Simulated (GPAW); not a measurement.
# X-ray absorption near the Ag L₃ edge of AgB₂ in polarised light

AgB₂, hexagonal, space group P6/mmm (No. 191), a = 3.000 Å and c = 3.240 Å. The nearest neighbours of the Ag atom in question are 12 B at 2.37 Å. The Ag L₃ edge was computed with PBE in GPAW, from dipole transitions into the empty bands. One of the 27 atoms of the repeated cell carries a core hole, and the excited electron sits in the lowest empty state. Each line is drawn as a Gaussian of 2.4 eV full width that widens to 3.5 eV at 25 eV.

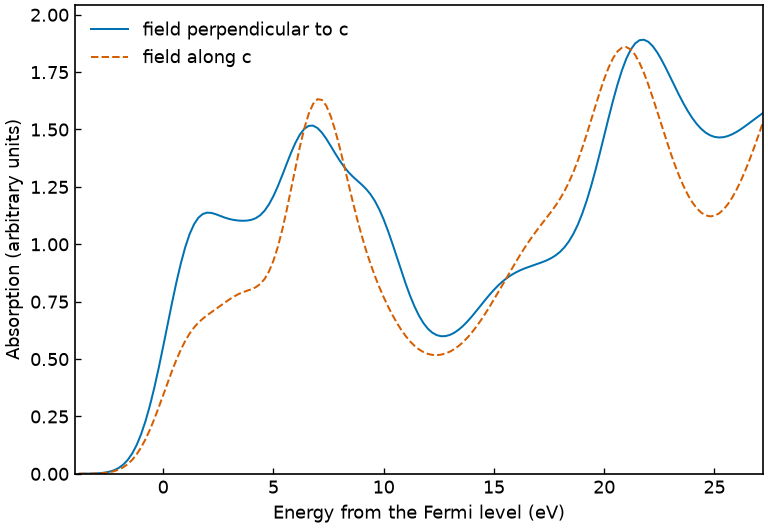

The highest maximum belongs to the field perpendicular to c, at 21.7 eV; the curve for the field along c peaks at 20.9 eV with 98 % of that height. Over the first 5 eV the field perpendicular to c meets 1.5 times the absorption of the field along c. The L₂ edge, which follows at higher energy, isn't included. The cell is small for a core hole: its images are 6.1 Å away.

Measured cost of the runs behind these results (GPAW, PBE, AgB2, cutoff 430 eV), all on 4 MPI ranks of Arm Neoverse V2, shared host:

| run | atoms | k-mesh | spectrum's k-mesh | empty bands | core hole | wall time |
| --- | --- | --- | --- | --- | --- | --- |
| SCF | 3 | 9×9×8 | – | – | – | 5.6 s |
| core-level spectrum | 27 | 4×4×4 | 4×4×4 | 138 | XCH | 5.6 min |
